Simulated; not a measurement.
Run report: Mg$_{4}$Zn$_{3}$S$_{3}$, single-point calculation

Mg$_{4}$Zn$_{3}$S$_{3}$ (interface cell, 20 atoms in the cell), computed with DFT, PBE, plane waves, PAW, no spin polarisation.

The structure derives from a Materials Project entry.

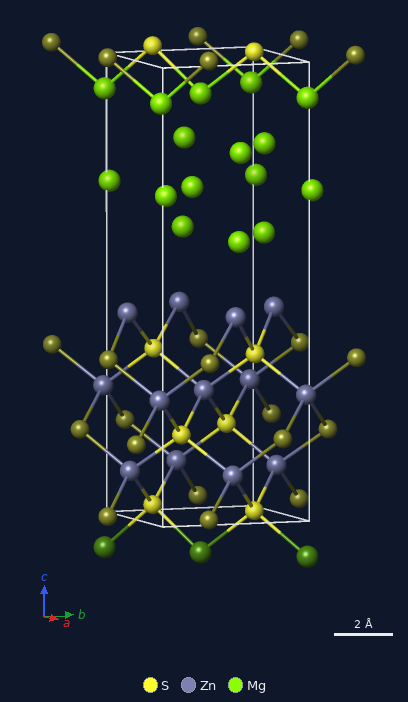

Figure 1. The input geometry (ball-and-stick view of the cell of the calculation, seen slightly off an axis; neighbours outside the cell are drawn fainter).

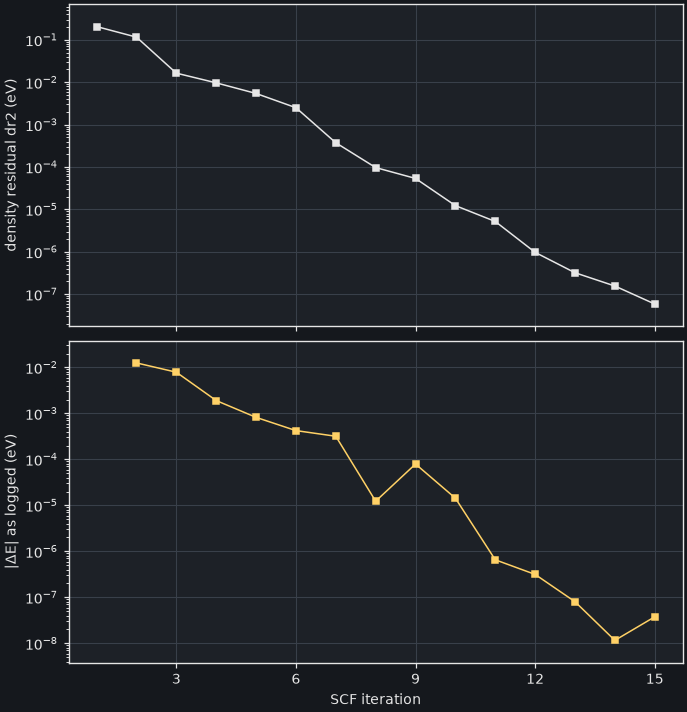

Figure 2. Convergence of the self-consistent field: density residual dr2 and size of the energy change against the SCF iteration. The residual falls at every step.

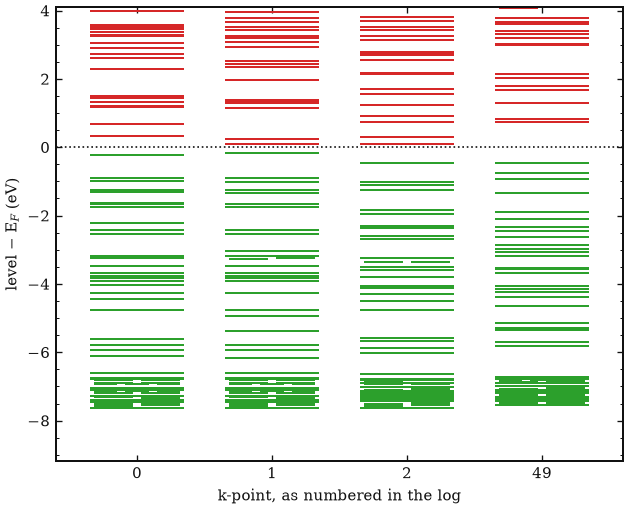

Figure 3. Kohn–Sham levels near the Fermi level (dotted) at the few k-points that the log prints; levels within 0.02 eV of each other stand side by side. The system is metallic on the full mesh.

The input and output of the run follow.

Input file:
```yaml
crystal:
  lattice:
    - [5.4423086028, 0.0, 0.0]
    - [0.0, 5.4423086028, 0.0]
    - [0.0, 0.0, 15.9998010596]
  atoms:
    - { symbol: S, position: [0.2520862631, 0.217864347, 0.0209842887] }
    - { symbol: S, position: [-0.2473441882, 0.7188975315, 0.0180611375] }
    - { symbol: Zn, position: [-0.4954800005, -0.0340764071, 0.1061018463] }
    - { symbol: Zn, position: [0.0048375493, 0.4756621625, 0.1059911702] }
    - { symbol: S, position: [-0.2449425553, 0.2210664102, 0.1893759376] }
    - { symbol: S, position: [-0.7448150773, 0.7208430592, 0.1913733619] }
    - { symbol: Zn, position: [-0.9948056317, -0.0241151397, 0.2757532343] }
    - { symbol: Zn, position: [-0.4917882893, 0.4695029674, 0.2759075867] }
    - { symbol: S, position: [-0.7432320112, 0.2230624117, 0.3617719861] }
    - { symbol: S, position: [-1.2424985601, 0.7225640008, 0.3598257849] }
    - { symbol: Zn, position: [-1.5094274564, -0.0455246282, 0.4505550016] }
    - { symbol: Zn, position: [-0.979096096, 0.4888221619, 0.4513743119] }
    - { symbol: Mg, position: [-1.0027163637, 0.5209897983, 0.6142350611] }
    - { symbol: Mg, position: [-0.527896703, 0.8934823772, 0.6124885596] }
    - { symbol: Mg, position: [-1.0246738701, 0.0298788454, 0.71975098] }
    - { symbol: Mg, position: [-0.4943934206, 0.3908244237, 0.7193282151] }
    - { symbol: Mg, position: [-0.9903072789, -0.4729287974, 0.8087286424] }
    - { symbol: Mg, position: [-0.5245076874, -0.1046020096, 0.8070327229] }
    - { symbol: Mg, position: [-1.0112196605, -1.0081578695, 0.9221310402] }
    - { symbol: Mg, position: [-0.4877789624, -0.5549812922, 0.9227870517] }
basis:
  ecutwfc: 420
kpoints:
  mp_grid: { grid: [7, 7, 2] }
hamiltonian:
  xc: pbe
scf:
  occupations: { method: tetrahedron_uncorrected }
output:
  forces: true
  eigenvalues: true
  stress: true
```

Launched with:
```bash
dft run input.yaml --threads 4 --pin off --max-ram 8192MiB --backend cpu --events-out ev --progress --plain --runs-dir out
```

Log:
```
band count auto-derived: 115 (N_el = 188.0; filled up to band 94; 114 by the electrons, moments and atoms)
Engine: dft, aarch64-unknown-linux-gnu
Pseudopotentials: kind: paw
Pseudopotential: S, paw, valence charge 6, recommended cutoff 420 eV (normal), S.paw
Pseudopotential: Zn, paw, valence charge 12, recommended cutoff 420 eV (normal), Zn.paw
Pseudopotential: Mg, paw, valence charge 10, recommended cutoff 420 eV (normal), Mg.paw
Functional definition: PBE
  parameter kappa = 0.804
  parameter beta = 0.06672455060314922
  exchange = pbe_x(kappa = kappa, mu = beta*pi^2/3)
  correlation = pbe_c(beta = beta)
Crystal: 20 atoms, lattice volume = 473.894 Å³
Basis set: ecut = 420 eV, 9257 PW (Γ), exchange–correlation on 80×80×216 points (8 copies of the dense FFT grid, shifted against one another)
Bands: 115, of which v1, the nominal top of the filled ones, is band 94 counted from 1 (93 counted from 0)
Symmetry: 1 space group operations
Space group: P1 (ITA 1), of the structure as read, at distance tolerance 7.8e-5 Å
k-points: 50 of 98 (time reversal used)
Non-local potential: S, projectors of the file, l = 0: 2, l = 1: 2, l = 2: 2
Non-local potential: Zn, projectors of the file, l = 0: 2, l = 1: 2, l = 2: 3, l = 3: 1
Non-local potential: Mg, projectors of the file, l = 0: 3, l = 1: 2, l = 2: 1
PAW form: soft (Blöchl's): semilocal exchange-correlation on the pseudo side does not see the compensation charge
PAW one-centre angular grid: S, 110 points (default); XC on 64 Gauss nodes
PAW one-centre angular grid: Zn, 590 points (default); XC on 64 Gauss nodes
PAW one-centre angular grid: Mg, 110 points (default); XC on 64 Gauss nodes
Initial density: superposition of atomic densities (neutral atoms: chi_scale 0, normalization atom), corrected by the library's trained network
Initial wavefunctions: pseudopotential atomic-orbital guess
Functional: x = pbe(κ = 0.804, μ = 0.2195149727645171), c = pbe(β = 0.06672455060314922)
SCF iter   1: F=—  HF=-40724.787449 eV  |F-HF|=—  |Δ(HF+E_count)|=         —  Δρ=2.29e-3  dr2=2.06e-1  ethr=1.77e-3  ⟨swp⟩=6.2  Hψ=23850  notcnv=0  defer=392
preconditioner: auto → Kerker (q_TF=auto, 2.339 Å⁻¹)  [metal: no gap  n_scr=94 (ndim 8)  ℏωp=19.0 eV  f_vac=0.030]
SCF iter   2: F=—  HF=-40724.774974 eV  |F-HF|=—  |Δ(HF+E_count)|=   1.25e-2  Δρ=1.45e-3  dr2=1.16e-1  ethr=1.09e-4  ⟨swp⟩=1.6  Hψ=6723  notcnv=0  defer=676
SCF iter   3: F=—  HF=-40724.767120 eV  |F-HF|=—  |Δ(HF+E_count)|=   7.85e-3  Δρ=9.44e-4  dr2=1.64e-2  ethr=6.16e-5  ⟨swp⟩=2.0  Hψ=5639  notcnv=0  defer=705
SCF iter   4: F=—  HF=-40724.765215 eV  |F-HF|=—  |Δ(HF+E_count)|=   1.90e-3  Δρ=6.15e-4  dr2=9.68e-3  ethr=8.74e-6  ⟨swp⟩=2.0  Hψ=8147  notcnv=0  defer=714
SCF iter   5: F=—  HF=-40724.764396 eV  |F-HF|=—  |Δ(HF+E_count)|=   8.19e-4  Δρ=2.50e-4  dr2=5.44e-3  ethr=5.15e-6  ⟨swp⟩=2.0  Hψ=8322  notcnv=0  defer=713
SCF iter   6: F=—  HF=-40724.763974 eV  |F-HF|=—  |Δ(HF+E_count)|=   4.22e-4  Δρ=1.65e-4  dr2=2.51e-3  ethr=2.89e-6  ⟨swp⟩=2.0  Hψ=6494  notcnv=0  defer=713
SCF iter   7: F=—  HF=-40724.763657 eV  |F-HF|=—  |Δ(HF+E_count)|=   3.18e-4  Δρ=8.89e-5  dr2=3.74e-4  ethr=1.34e-6  ⟨swp⟩=2.2  Hψ=6272  notcnv=0  defer=713
SCF iter   8: F=—  HF=-40724.763644 eV  |F-HF|=—  |Δ(HF+E_count)|=   1.23e-5  Δρ=7.13e-5  dr2=9.71e-5  ethr=1.99e-7  ⟨swp⟩=3.0  Hψ=8084  notcnv=0  defer=713
SCF iter   9: F=—  HF=-40724.763724 eV  |F-HF|=—  |Δ(HF+E_count)|=   7.92e-5  Δρ=7.87e-5  dr2=5.38e-5  ethr=5.16e-8  ⟨swp⟩=2.1  Hψ=8180  notcnv=0  defer=713
SCF iter  10: F=—  HF=-40724.763709 eV  |F-HF|=—  |Δ(HF+E_count)|=   1.43e-5  Δρ=2.12e-5  dr2=1.23e-5  ethr=2.86e-8  ⟨swp⟩=2.2  Hψ=8184  notcnv=0  defer=713
SCF iter  11: F=—  HF=-40724.763709 eV  |F-HF|=—  |Δ(HF+E_count)|=   6.55e-7  Δρ=1.14e-5  dr2=5.20e-6  ethr=6.54e-9  ⟨swp⟩=2.1  Hψ=5628  notcnv=0  defer=713
SCF iter  12: F=—  HF=-40724.763708 eV  |F-HF|=—  |Δ(HF+E_count)|=   3.15e-7  Δρ=4.47e-6  dr2=9.71e-7  ethr=2.77e-9  ⟨swp⟩=2.4  Hψ=6285  notcnv=0  defer=713
SCF iter  13: F=—  HF=-40724.763708 eV  |F-HF|=—  |Δ(HF+E_count)|=   8.04e-8  Δρ=5.43e-6  dr2=3.21e-7  ethr=5.17e-10  ⟨swp⟩=2.2  Hψ=8191  notcnv=0  defer=713
SCF iter  14: F=—  HF=-40724.763708 eV  |F-HF|=—  |Δ(HF+E_count)|=   1.16e-8  Δρ=5.07e-6  dr2=1.56e-7  ethr=1.71e-10  ⟨swp⟩=2.1  Hψ=8180  notcnv=0  defer=713
SCF iter  15: F=-40724.763708 eV  HF=-40724.763708 eV  |F-HF|=4.01e-8  |Δ(HF+E_count)|=   3.77e-8  Δρ=1.54e-6  dr2=5.87e-8  ethr=5.32e-11  ⟨swp⟩=9.4  Hψ=26377  notcnv=0
SCF 1 converged in 15 iterations: F = -40724.763708 eV  dr2 = 5.87e-8
  greatest PAW one-centre occupation: 1.000 electrons in one spin orbital (limit 2), on the Mg atom at site 17 (counted from 0), in its partial waves of l = 0
SCF converged after 15 iterations
Free energy (F): -40724.763708 eV
Harris-Foulkes:  -40724.763708 eV  (|F-HF|=4.01e-8)
Internal energy: -40724.763568 eV  (E = F + TS)
E sigma→0 (E₀):  -40724.763708 eV
Entropy (-TS):   -0.000141 eV (-0.007 meV/atom)
Fermi energy:    5.310428 eV
--- Per-component energies (eV) ---
  E_band       = -3035.276783
  E_kinetic    = 2021.110035
  E_local      = -27008.404731  (includes V_loc(G=0)·N_el)
  E_nonlocal   = 4620.300717
  E_hartree    = 10547.324463
  E_xc         = -1628.525293
  E_vxc        = -1123.180920  (∫ρ·V_xc dr)
  E_paw        = -16910.467615  (= ΣΔE_a)
  E_vpaw       = -2639.750534  (= ΣTr[D̂ρ^β])
  E_aug_tail   = -0.002167  (compensation charges beyond the density's cutoff)
  E_ewald      = -12366.098977
  E_smearing   = -0.000141  (= −TS)
  E_closure    = 0.000000  (closes the sum)
  Σ components = -40724.763708   (vs F -40724.763708, Δ=0.00e0)
--- Forces (eV/Å), atoms counted from 1 ---
  atom   1  S     -0.00412018     0.00151570     0.00129642
  atom   2  S     -0.00437215     0.00086658    -0.00878145
  atom   3  Zn     0.00323330    -0.00175021    -0.00907171
  atom   4  Zn     0.00510593     0.00163530    -0.01001509
  atom   5  S     -0.00416236     0.00251816     0.00657970
  atom   6  S     -0.00490871     0.00118050     0.00704065
  atom   7  Zn     0.00527489    -0.00300525    -0.00481563
  atom   8  Zn    -0.00047322    -0.00137259    -0.00893606
  atom   9  S     -0.00772574     0.00502980     0.00518128
  atom  10  S     -0.00749036     0.00523463     0.01259296
  atom  11  Zn     0.00432334    -0.00856859     0.00114435
  atom  12  Zn     0.00934687    -0.00517223    -0.00443250
  atom  13  Mg    -0.00015117     0.01322241     0.02836247
  atom  14  Mg     0.00367294    -0.00813207     0.02646213
  atom  15  Mg     0.00227412    -0.00028038     0.00964277
  atom  16  Mg     0.00042509     0.00185839     0.01003130
  atom  17  Mg     0.00269944     0.01400821    -0.01661749
  atom  18  Mg    -0.00582431    -0.01678076    -0.01398485
  atom  19  Mg    -0.00122798    -0.00641207    -0.01374394
  atom  20  Mg     0.00409719     0.00440424    -0.01759552
  max |Σ_I F_I| component: 3.40e-4 eV/Å
--- Stress (GPa, compression-positive) ---
       -0.949095       0.036151      -0.175014
        0.036151      -0.315087      -0.177807
       -0.175014      -0.177807      -0.141714
  P = ⅓ Tr σ = -0.4686 GPa (-4.686 kbar)
--- Band table (eV; the first three rows and the last of 50) ---
  k-point 0: bands = ["-70.9586", "-70.9574", "-70.7901", "-70.7819", "-70.6638", "-70.6570", "-70.6458", "-70.6340", "-37.7565", "-37.7543", "-37.7027", "-37.7004", "-37.6822", "-37.6805", "-37.5626", "-37.5556", "-37.5433", "-37.5342", "-37.5305", "-37.5203", "-37.4289", "-37.4255", "-37.4213", "-37.4208", "-37.4165", "-37.4139", "-37.4087", "-37.4082", "-37.4036", "-37.3992", "-37.3591", "-37.3481", "-8.8021", "-8.2724", "-7.9198", "-7.8593", "-7.6545", "-7.6004", "-2.3263", "-2.2487", "-2.2373", "-2.1923", "-2.1870", "-2.1408", "-2.1012", "-2.0757", "-2.0721", "-2.0120", "-1.9960", "-1.9665", "-1.8815", "-1.8711", "-1.8324", "-1.8304", "-1.8249", "-1.7897", "-1.7556", "-1.7319", "-1.6201", "-1.6073", "-1.6052", "-1.5898", "-1.5819", "-1.5159", "-1.5019", "-1.4839", "-1.4519", "-1.3078", "-0.8075", "-0.6233", "-0.4785", "-0.3108", "0.5401", "0.8642", "1.0578", "1.2798", "1.3995", "1.4732", "1.5397", "1.6287", "1.8400", "2.0574", "2.1344", "2.7785", "2.8816", "3.1032", "3.5757", "3.6412", "3.6683", "4.0038", "4.0702", "4.3246", "4.4167", "5.0749", "5.6303", "5.9960", "6.4809", "6.5182", "6.6228", "6.7385", "6.7995", "7.6093", "7.9140", "8.0357", "8.2239", "8.3469", "8.5671", "8.5896", "8.6887", "8.7800", "8.8248", "8.8944", "9.3062", "9.4767", "9.5848"]
  k-point 1: bands = ["-70.9586", "-70.9574", "-70.7901", "-70.7819", "-70.6638", "-70.6570", "-70.6458", "-70.6340", "-37.7565", "-37.7543", "-37.7027", "-37.7004", "-37.6822", "-37.6805", "-37.5626", "-37.5556", "-37.5433", "-37.5342", "-37.5305", "-37.5203", "-37.4289", "-37.4255", "-37.4213", "-37.4208", "-37.4165", "-37.4139", "-37.4087", "-37.4082", "-37.4036", "-37.3992", "-37.3591", "-37.3481", "-8.8021", "-8.2724", "-7.9198", "-7.8593", "-7.6545", "-7.6004", "-2.3263", "-2.2486", "-2.2373", "-2.1923", "-2.1870", "-2.1405", "-2.1008", "-2.0757", "-2.0721", "-2.0120", "-1.9960", "-1.9664", "-1.8815", "-1.8711", "-1.8324", "-1.8301", "-1.8249", "-1.7897", "-1.7556", "-1.7319", "-1.6201", "-1.6070", "-1.6052", "-1.5902", "-1.5803", "-1.5159", "-1.5019", "-1.4839", "-1.4519", "-1.3079", "-0.8687", "-0.6233", "-0.4785", "-0.0745", "0.3820", "0.5400", "1.0577", "1.4001", "1.4733", "1.5391", "1.6288", "1.8337", "2.0457", "2.0573", "2.1344", "2.2727", "2.7785", "2.8815", "3.5757", "3.6414", "3.9620", "4.0511", "4.3067", "4.3983", "4.4242", "5.1311", "5.4050", "5.5578", "6.4478", "6.6061", "6.6345", "6.6831", "7.2746", "7.6596", "7.7572", "7.8412", "8.2325", "8.3809", "8.5132", "8.5761", "8.7498", "8.8187", "8.9635", "9.0781", "9.2784", "9.7142", "9.7430"]
  k-point 2: bands = ["-70.9586", "-70.9574", "-70.7901", "-70.7819", "-70.6638", "-70.6570", "-70.6458", "-70.6340", "-37.7565", "-37.7543", "-37.7026", "-37.7005", "-37.6823", "-37.6805", "-37.5626", "-37.5556", "-37.5433", "-37.5342", "-37.5304", "-37.5203", "-37.4293", "-37.4250", "-37.4212", "-37.4208", "-37.4166", "-37.4134", "-37.4092", "-37.4081", "-37.4036", "-37.3996", "-37.3590", "-37.3481", "-8.7574", "-8.2415", "-7.9082", "-7.8956", "-7.6858", "-7.6318", "-2.3063", "-2.2488", "-2.2331", "-2.1935", "-2.1779", "-2.1259", "-2.0984", "-2.0691", "-2.0561", "-2.0330", "-2.0104", "-1.9795", "-1.8994", "-1.8691", "-1.8379", "-1.8208", "-1.8143", "-1.7927", "-1.7766", "-1.7193", "-1.6318", "-1.6214", "-1.5963", "-1.5821", "-1.5762", "-1.5230", "-1.5144", "-1.4884", "-1.4603", "-1.3325", "-0.7179", "-0.5676", "-0.3712", "-0.2839", "0.5453", "0.8231", "1.0052", "1.1803", "1.2475", "1.5023", "1.7288", "1.7986", "1.9524", "1.9616", "2.0811", "2.6266", "2.6985", "2.9469", "3.0063", "3.3442", "3.4852", "4.0672", "4.1924", "4.3070", "4.8372", "5.4116", "5.6109", "6.0508", "6.2324", "6.5488", "6.8751", "7.0252", "7.4466", "7.4805", "7.8658", "7.9963", "8.0419", "8.1019", "8.4625", "8.5725", "8.7404", "8.8305", "8.9976", "9.1353", "9.4172", "9.6406", "9.7004"]
  k-point 49: bands = ["-70.9586", "-70.9575", "-70.7901", "-70.7819", "-70.6638", "-70.6570", "-70.6458", "-70.6340", "-37.7563", "-37.7545", "-37.7025", "-37.7006", "-37.6822", "-37.6806", "-37.5627", "-37.5557", "-37.5432", "-37.5340", "-37.5305", "-37.5202", "-37.4295", "-37.4254", "-37.4223", "-37.4186", "-37.4161", "-37.4131", "-37.4100", "-37.4074", "-37.4053", "-37.3996", "-37.3590", "-37.3480", "-8.4097", "-8.2023", "-8.0163", "-7.8881", "-7.8376", "-7.7991", "-2.2382", "-2.2122", "-2.1968", "-2.1823", "-2.1653", "-2.1246", "-2.0981", "-2.0965", "-2.0647", "-1.9930", "-1.9466", "-1.9398", "-1.9216", "-1.9094", "-1.8845", "-1.8608", "-1.8189", "-1.7958", "-1.7660", "-1.7490", "-1.6909", "-1.6667", "-1.5833", "-1.5474", "-1.5355", "-1.5257", "-1.5154", "-1.5073", "-1.4674", "-1.4102", "-0.5162", "-0.4030", "-0.0333", "0.0150", "0.1788", "0.6737", "0.9205", "1.0607", "1.1493", "1.2576", "1.6258", "1.7449", "1.7678", "2.1150", "2.2325", "2.3275", "2.4453", "2.6854", "2.8642", "2.9667", "3.2015", "3.4073", "3.9650", "4.3736", "4.5578", "4.8490", "6.0580", "6.1277", "6.6059", "6.9709", "7.0895", "7.3295", "7.4481", "8.3090", "8.3362", "8.4994", "8.6306", "8.7015", "8.9202", "8.9799", "9.0925", "9.3964", "9.4116", "9.6687", "9.7273", "9.9656", "10.1840"]
```

Results in brief:

```json
{"quantity": "outcome", "value": "converged"}
{"quantity": "electrons treated", "value": "188"}
{"quantity": "free energy", "value": "−40724.7637 eV"}
{"quantity": "Fermi energy", "value": "5.310 eV"}
{"quantity": "gap on the k-point mesh", "value": "none (metallic)"}
{"quantity": "largest force (length of the vector)", "value": "0.031 eV/Å"}
{"quantity": "hardware", "value": "4 threads of Arm Neoverse V1, 24 GiB of memory available, shared host"}
{"quantity": "wall time", "value": "2.1 min (CPU time 8.3 min)"}
{"quantity": "peak memory", "value": "2.4 GiB"}
```

Settings chosen away from the usual ones: scf.occupations.width removed; scf.occupations.method set to tetrahedron_uncorrected (from gaussian).
